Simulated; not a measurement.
# CH₆BOSi radical: single points with varied inputs, part 2 of 2

Gaussian basis; the settings change from run to run. Earlier steps stand in the parts before.

### Step 6. wB97/def2-SVPD

This run has charge +1, multiplicity 1, density fitting with def2-universal-jkfit, relativity set to none.

The input, in.yaml:

```yaml
crystal:
  periodic: [false, false, false]
  atoms:
    - {symbol: C, position_ang: [-0.475536, 1.528132, -1.333254]}
    - {symbol: B, position_ang: [-0.314300, 0.635271, -0.069412]}
    - {symbol: O, position_ang: [0.288501, -0.559653, -0.035456]}
    - {symbol: Si, position_ang: [0.484870, -1.526507, 1.309469]}
    - {symbol: H, position_ang: [0.090675, 2.455253, -1.196307]}
    - {symbol: H, position_ang: [-0.124632, 1.032154, -2.244814]}
    - {symbol: H, position_ang: [-1.518117, 1.829688, -1.464349]}
    - {symbol: H, position_ang: [1.211385, -2.729848, 0.843767]}
    - {symbol: H, position_ang: [-0.839230, -1.904815, 1.857638]}
    - {symbol: H, position_ang: [1.279585, -0.810774, 2.335617]}
basis:
  gaussian: {orbitals: def2-SVPD, fitting: {mean_field: def2-universal-jkfit}}
total_charge: 1
hamiltonian: {xc: {name: wB97}, pseudopotentials: {relativity: none}}
```

The run is started by

```console
$ dft run in.yaml --threads 4 --pin off --events-out ev --progress --plain --max-ram 10444MiB
```

What it wrote, cut to the lines that bear on the results:

```text
Functional definition: wB97
  name "wB97"
  cite "Chai & Head-Gordon, J. Chem. Phys. 128, 084106 (2008) doi:10.1063/1.2834918"
  cite "Becke, J. Chem. Phys. 107, 8554 (1997) doi:10.1063/1.475007"
[...]
  # The coefficients of nought are those of the uniform gas.
[...]
      + integral(e_c_pw_opposite_spin*poly(b97_u_opposite, 1, cos1, cos2, cos3, cos4))
463 factors; integrals over basis functions are off by at most 3.5e-1 eV
463 factors; integrals over basis functions are off by at most 1.3e-3 eV
[...]
mean field -11722.42319655 eV, -430.7911067294 hartree, gradient 3.3e-5 eV, S^2 0.000000; 0 other end points of the search recorded, 0 dependent functions left out
reference -11722.42318325 eV, -430.7911062405 hartree; 19, 19 occupied and 116, 116 virtual orbitals, 463 factors
Total energy: -11722.42318325 eV, -430.7911062405 hartree
```

Wall time 3.9 s (4 threads of Arm Neoverse N1, shared host).

### Step 7. HF/cc-pVTZ

This run has multiplicity 4, density fitting with cc-pVTZ-jkfit, high accuracy.

in.yaml, as its differences from that of step 6:

```diff
@@ -14,4 +14,5 @@
 basis:
-  gaussian: {orbitals: def2-SVPD, fitting: {mean_field: def2-universal-jkfit}}
-total_charge: 1
-hamiltonian: {xc: {name: wB97}, pseudopotentials: {relativity: none}}
+  gaussian: {orbitals: cc-pVTZ, fitting: {mean_field: cc-pVTZ-jkfit}}
+magnetization: {spin_polarized: true, initial_magnetization: 3}
+hamiltonian: {xc: {name: HF}}
+accuracy: high
```

Launched as before.

What it wrote, cut to the lines that bear on the results:

```text
Functional definition: HF
  name "HF"
  cite "Fock, Z. Phys. 61, 126 (1930) doi:10.1007/BF01340294"
  parent pbe
[...]
538 factors; integrals over basis functions are off by at most 7.3e-1 eV
[...]
mean field -11692.41691982 eV, -429.6883963987 hartree, gradient 9.0e-8 eV, S^2 3.765100; 3 other end points of the search recorded, 0 dependent functions left out
reference -11692.41691982 eV, -429.6883963987 hartree; 21, 18 occupied and 187, 190 virtual orbitals, 538 factors
Total energy: -11692.41691982 eV, -429.6883963987 hartree
```

Run time: 27 s. Hardware: 4 threads of Arm Neoverse N1, shared host.

⟨S²⟩ 3.765.

### Step 8. BLYP/def2-TZVP

Options: charge +1, multiplicity 1, D3(BJ) dispersion, relativity set to scalar, the search for lower states set to off.

in.yaml, as its differences from that of step 7:

```diff
@@ -14,5 +14,6 @@
 basis:
-  gaussian: {orbitals: cc-pVTZ, fitting: {mean_field: cc-pVTZ-jkfit}}
-magnetization: {spin_polarized: true, initial_magnetization: 3}
-hamiltonian: {xc: {name: HF}}
-accuracy: high
+  gaussian: {orbitals: def2-TZVP}
+total_charge: 1
+hamiltonian: {xc: {name: BLYP}, dispersion: d3bj, pseudopotentials: {relativity: scalar}}
+scf: {lower_state_search: off}
+output: {forces: true}
```

Same command.

What it wrote, cut to the lines that bear on the results:

```text
Functional definition: BLYP
  name "BLYP"
  cite "Becke, Phys. Rev. A 38, 3098 (1988) doi:10.1103/PhysRevA.38.3098"
  cite "Lee, Yang & Parr, Phys. Rev. B 37, 785 (1988) doi:10.1103/PhysRevB.37.785"
[...]
1016 factors; their error is unknown
[...]
mean field -11745.96723409 eV, -431.6563341502 hartree, gradient 3.4e-6 eV, S^2 0.000000; 0 other end points of the search recorded, 0 dependent functions left out
[...]
reference -11745.96761682 eV, -431.6563482155 hartree; 19, 19 occupied and 147, 147 virtual orbitals, 1016 factors
Total energy: -11746.33158477 eV, -431.6697237906 hartree
Relativity: scalar
Atom 0 at    -0.475536     1.528132    -1.333254 Å, force    -1.006930     1.446337     1.474044 eV/Å
Atom 1 at    -0.314300     0.635271    -0.069412 Å, force     2.768585    -3.693333    -4.076693 eV/Å
Atom 2 at     0.288501    -0.559653    -0.035456 Å, force    -2.483705     4.650653     0.466288 eV/Å
Atom 3 at     0.484870    -1.526507     1.309469 Å, force     0.906731    -2.901611     2.602363 eV/Å
Atom 4 at     0.090675     2.455253    -1.196307 Å, force     0.070094     0.257486    -0.019828 eV/Å
Atom 5 at    -0.124632     1.032154    -2.244814 Å, force     0.173841    -0.636475     0.298011 eV/Å
Atom 6 at    -1.518117     1.829688    -1.464349 Å, force    -0.203055     0.169473    -0.134044 eV/Å
Atom 7 at     1.211385    -2.729848     0.843767 Å, force    -0.067419     0.195968    -0.147827 eV/Å
Atom 8 at    -0.839230    -1.904815     1.857638 Å, force    -0.080464     0.254333    -0.231542 eV/Å
Atom 9 at     1.279585    -0.810774     2.335617 Å, force    -0.077678     0.257169    -0.230772 eV/Å
Dipole moment:    -0.309744     0.713304    -0.221392 e Å
Checks for a lower state left out: stability, starts, cluster_reference, orbital_swaps, neighbouring_geometries, increment
```

Wall time 1.8 s (4 threads of Arm Neoverse N1, shared host).

Largest force 6.158 eV/Å.

### Step 9. B97/cc-pVTZ-DK

Options: high accuracy.

in.yaml, as its differences from that of step 8:

```diff
@@ -14,6 +14,6 @@
 basis:
-  gaussian: {orbitals: def2-TZVP}
-total_charge: 1
-hamiltonian: {xc: {name: BLYP}, dispersion: d3bj, pseudopotentials: {relativity: scalar}}
-scf: {lower_state_search: off}
+  gaussian: {orbitals: cc-pVTZ-DK}
+magnetization: {spin_polarized: true, initial_magnetization: 1}
+hamiltonian: {xc: {name: B97}}
+accuracy: high
 output: {forces: true}
```

The command is unchanged.

What it wrote, cut to the lines that bear on the results:

```text
Functional definition: B97
  name "B97"
  cite "Becke, J. Chem. Phys. 107, 8554 (1997) doi:10.1063/1.475007"
[...]
      + integral(e_c_pw_opposite_spin*poly(b97_u_opposite, cos0, cos1, cos2))
3719 factors; integrals over basis functions are off by at most 2.0e-8 eV
[...]
mean field -11754.01288332 eV, -431.9520063059 hartree, gradient 9.6e-8 eV, S^2 0.752078; 0 other end points of the search recorded, 0 dependent functions left out
[...]
reference -11754.01288624 eV, -431.9520064131 hartree; 20, 19 occupied and 188, 189 virtual orbitals, 3719 factors
Total energy: -11754.01288624 eV, -431.9520064131 hartree
Relativity: scalar
Atom 0 at    -0.475536     1.528132    -1.333254 Å, force    -0.028415     0.113949    -0.136254 eV/Å
Atom 1 at    -0.314300     0.635271    -0.069412 Å, force    -0.088237     0.093024     0.171983 eV/Å
Atom 2 at     0.288501    -0.559653    -0.035456 Å, force     0.051392     0.032430    -0.308139 eV/Å
Atom 3 at     0.484870    -1.526507     1.309469 Å, force     0.053902    -0.243031     0.318186 eV/Å
Atom 4 at     0.090675     2.455253    -1.196307 Å, force     0.016103     0.034707    -0.010320 eV/Å
Atom 5 at    -0.124632     1.032154    -2.244814 Å, force     0.011971    -0.009158    -0.053397 eV/Å
Atom 6 at    -1.518117     1.829688    -1.464349 Å, force    -0.026926     0.014032    -0.018385 eV/Å
Atom 7 at     1.211385    -2.729848     0.843767 Å, force     0.011572    -0.020810    -0.005028 eV/Å
Atom 8 at    -0.839230    -1.904815     1.857638 Å, force    -0.014086    -0.014412     0.017554 eV/Å
Atom 9 at     1.279585    -0.810774     2.335617 Å, force     0.012726    -0.000731     0.023802 eV/Å
Dipole moment:     0.044284    -0.064988    -0.026212 e Å
```

Wall time 54 s (4 threads of Arm Neoverse N1, shared host); peak memory 1.7 GiB.

Largest force 0.404 eV/Å, dipole 0.40 D, ⟨S²⟩ 0.752.

### Step 10. wB97X/cc-pVDZ

Set apart from the defaults: density fitting with def2-universal-jkfit, high accuracy.

in.yaml, as its differences from that of step 9:

```diff
@@ -14,5 +14,5 @@
 basis:
-  gaussian: {orbitals: cc-pVTZ-DK}
+  gaussian: {orbitals: cc-pVDZ, fitting: {mean_field: def2-universal-jkfit}}
 magnetization: {spin_polarized: true, initial_magnetization: 1}
-hamiltonian: {xc: {name: B97}}
+hamiltonian: {xc: {name: wB97X}}
 accuracy: high
```

Same command.

What it wrote, cut to the lines that bear on the results:

```text
Functional definition: wB97X
  name "wB97X"
  cite "Chai & Head-Gordon, J. Chem. Phys. 128, 084106 (2008) doi:10.1063/1.2834918"
  cite "Becke, J. Chem. Phys. 107, 8554 (1997) doi:10.1063/1.475007"
[...]
  # The coefficients of nought are those of the uniform gas.
[...]
      + exact_x_lr(omega)
[...]
      + integral(e_c_pw_opposite_spin*poly(b97_u_opposite, 1, cos1, cos2, cos3, cos4))
463 factors; integrals over basis functions are off by at most 3.4e-1 eV
463 factors; integrals over basis functions are off by at most 5.1e-8 eV
[...]
mean field -11734.67664561 eV, -431.2414126765 hartree, gradient 9.2e-9 eV, S^2 0.752608; 0 other end points of the search recorded, 0 dependent functions left out
[...]
reference -11734.67664245 eV, -431.2414125605 hartree; 20, 19 occupied and 70, 71 virtual orbitals, 463 factors
Total energy: -11734.67664245 eV, -431.2414125605 hartree
Atom 0 at    -0.475536     1.528132    -1.333254 Å, force     0.008005     0.021450    -0.092884 eV/Å
Atom 1 at    -0.314300     0.635271    -0.069412 Å, force    -0.257278     0.377325     0.279830 eV/Å
Atom 2 at     0.288501    -0.559653    -0.035456 Å, force     0.103210     0.237929    -1.014240 eV/Å
Atom 3 at     0.484870    -1.526507     1.309469 Å, force     0.143360    -0.665282     0.887320 eV/Å
Atom 4 at     0.090675     2.455253    -1.196307 Å, force     0.148072     0.226491     0.038308 eV/Å
Atom 5 at    -0.124632     1.032154    -2.244814 Å, force     0.092915    -0.137324    -0.220986 eV/Å
Atom 6 at    -1.518117     1.829688    -1.464349 Å, force    -0.270759     0.070394    -0.033132 eV/Å
Atom 7 at     1.211385    -2.729848     0.843767 Å, force     0.093318    -0.156375    -0.057010 eV/Å
Atom 8 at    -0.839230    -1.904815     1.857638 Å, force    -0.170064    -0.059358     0.074784 eV/Å
Atom 9 at     1.279585    -0.810774     2.335617 Å, force     0.109219     0.084750     0.138011 eV/Å
Dipole moment:     0.045746    -0.079484     0.004919 e Å
```

Run time: 23 s. Hardware: 4 threads of Arm Neoverse N1, shared host; peak memory 0.67 GiB.

Largest force 1.118 eV/Å, dipole 0.44 D, ⟨S²⟩ 0.753.

### Step 11. The runs in one table

```tsv
level	charge	multiplicity	geometry	functions	energy (eV)	time
HSE06/def2-SVPD	0	2	relaxed	135	-11722.669	4.1 s
B3LYP5/def2-mTZVPP	0	2	shaken	119	-11734.272	3.5 s
BLYP/aug-cc-pVTZ	1	1	relaxed	326	-11729.552	6.5 s
B3LYP5/def2-TZVPD	0	4	relaxed	211	-11727.589	47 s
wB97/def2-SVPD	1	1	relaxed	135	-11722.423	3.9 s
HF/cc-pVTZ	0	4	relaxed	208	-11692.417	27 s
BLYP/def2-TZVP	1	1	relaxed	166	-11746.332	1.8 s
B97/cc-pVTZ-DK	0	2	relaxed	208	-11754.013	54 s
wB97X/cc-pVDZ	0	2	relaxed	90	-11734.677	23 s
```

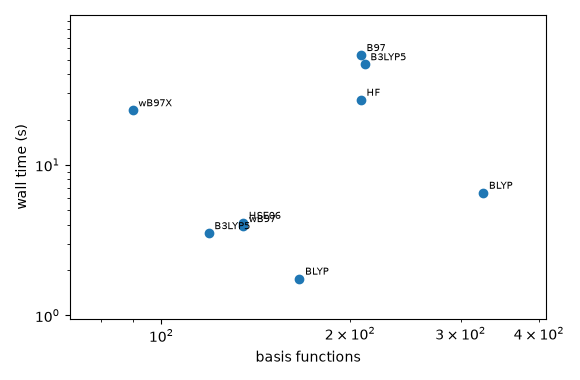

Wall time against the number of basis functions (shared host).

### Step 12. Results

This closing draws on all 2 parts.

```
                                         quantity                  value
                                             runs                      9
                                         quickest  BLYP/def2-TZVP, 1.8 s
                                          slowest   B97/cc-pVTZ-DK, 54 s
spread of total energies, same state and geometry                31.3 eV
                  dipole, same state and geometry         0.38 to 0.44 D
```

B97/cc-pVTZ-DK took 31 times as long as BLYP/def2-TZVP. The jobs differ in tasks and options as well as level. The totals spread over 31 eV; they can't be compared across methods or bases. Some of these runs are scalar-relativistic and others not, which shifts the totals of all-electron atoms past neon by eV; core potentials, where a basis has them, take the core out of the total altogether. At the PBE0-D4/def2-TZVP geometry and in the same state, runs without warnings or point charges leave forces up to 1.12 eV/Å (wB97X/cc-pVDZ), against 3.3 eV/Å where the atoms were moved. At that geometry and state the dipole changes by 16 % between the lowest and highest value.
